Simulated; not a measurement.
**LiNa− (doublet): trial inputs and their diagnosis at distance Li1–Na2 = 6.078 Å**

2 inputs are run for LiNa− (doublet) as typed; the log has to tell whether the result can be used and what must change.

Computed with an electronic-structure code, Gaussian basis. Level: the settings change from run to run.

38 further runs of the same task are left out: 20 for a known fault of the program, 11 that didn't finish, 7 set aside as unsound or not needed.

## Step 1: The geometry

The geometry derives from a PBE0/def2-TZVPD stationary point (not a proven minimum). One bond is set to the value named and the two fragments are kept rigid.

2 atoms, charge -1, spin multiplicity 2.

Atoms are counted from 1 here; the program's logs count them from 0.

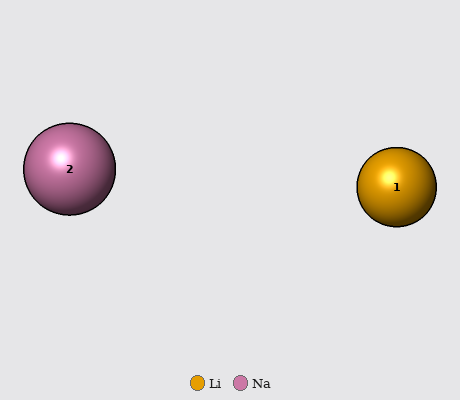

The structure; lithium amber, sodium pink; atoms are numbered from 1 in the order of the file.

## Step 2: Attempt 1

in.yaml

```yaml
crystal:
  periodic: [false, false, false]
  atoms:
    - {symbol: Li, position_ang: [0.000000, 0.000000, 0.000000]}
    - {symbol: Na, position_ang: [0.000000, 0.000000, 6.078000]}
basis:
  gaussian: {orbitals: def2-mTZVP}
total_charge: -1
magnetization: {spin_polarized: false, initial_magnetization: 1}
hamiltonian: {xc: r2scan}
correlation: {method: sc_nevpt2, electrons: valence, active_space: {window: {electrons: 3, orbitals: 3}}}
```

Started as:

```console
> dft run in.yaml --threads 1 --pin off --events-out ev --progress --plain --max-ram 2393MiB
```

The program printed:

```text
Error: invalid value for `correlation.active_space`: it starts from restricted Hartree–Fock orbitals; set hamiltonian.xc: hf without magnetization.spin_polarized
```

Wall time 0.03 s (1 thread of Arm Neoverse V1, shared host).

**Diagnosis.** The run was refused. An active space is asked on a functional's orbitals. Cure: start from Hartree-Fock.

## Step 3: Attempt 2

in.yaml

```yaml
crystal:
  periodic: [false, false, false]
  atoms:
    - {symbol: Li, position_ang: [0.300000, 0.050000, 6.128000]}
    - {symbol: Na, position_ang: [0.000000, 0.000000, 6.078000]}
basis:
  gaussian: {orbitals: "6-31G*"}
total_charge: -1
magnetization: {spin_polarized: false, initial_magnetization: 1}
hamiltonian: {xc: {name: PBE0}}
correlation: {method: ccsdt_q_b, electrons: outside_noble_gas, diis_vectors: 12}
scf: {omitted_lower_state_checks: [cluster_reference]}
```

The command is unchanged.

The program printed, shortened:

```text
Functional definition: PBE0
  name "PBE0"
  cite "Adamo & Barone, J. Chem. Phys. 110, 6158 (1999) doi:10.1063/1.478522"
  cite "Perdew, Burke & Ernzerhof, Phys. Rev. Lett. 77, 3865 (1996) doi:10.1103/PhysRevLett.77.3865"
  parent pbe
[...]
458 factors; integrals over basis functions are off by at most 1.3e-7 eV
[...]
a density is far from that of the atoms, so the factors are made again for it
526 factors; integrals over basis functions are off by at most 1.7e-8 eV
[...]
mean field -4192.71812161 eV, -154.0795490427 hartree, gradient 3.0e-6 eV, S^2 0.750000; 11 other end points of the search recorded, 0 dependent functions left out
6 core orbitals not correlated: weight in the atoms' cores, before any rotation towards them, 0.022 or more for the frozen orbitals, at most 0.013 for the correlated occupied ones
reference -4180.18209641 eV, -153.6188586139 hartree; 2, 1 occupied and 26, 27 virtual orbitals, 526 factors
second order -0.70193664 eV of doubles, -0.09053906 eV of singles
cycle   1  -0.99377859 eV  change   -2.0e-1 eV  update   5.9e-2
[...]
cycle  14  -1.14237743 eV  change    4.2e-8 eV  update   1.2e-7
perturbative correction 0.00000000 eV, 0.0000000000 hartree
Total energy: -4181.32447384 eV, -153.6608402101 hartree
Checks for a lower state left out: cluster_reference
```

Wall time 14 s (1 thread of Arm Neoverse V1, shared host).

What is wrong: The run converged, which proves nothing about the input. One atom lies on top of another. The shortest distance is 0.31 Å, against 6.08 Å in the geometry of step 1. Its energy belongs to another geometry. To mend it, restore its position.

## Step 4: Summary

| attempt | level | ended | cause | time |
| --- | --- | --- | --- | --- |
| 1 | NEVPT2(3,3)/def2-mTZVP | refused | an active space is asked on a functional's orbitals | 0.03 s |
| 2 | CCSDT(Q)/B/6-31G* | converged | one atom lies on top of another | 14 s |

1 refused, 1 converged. The input that converges on a wrong geometry or spin is the dangerous one: no error points at it, so geometry and ⟨S²⟩ have to be checked.
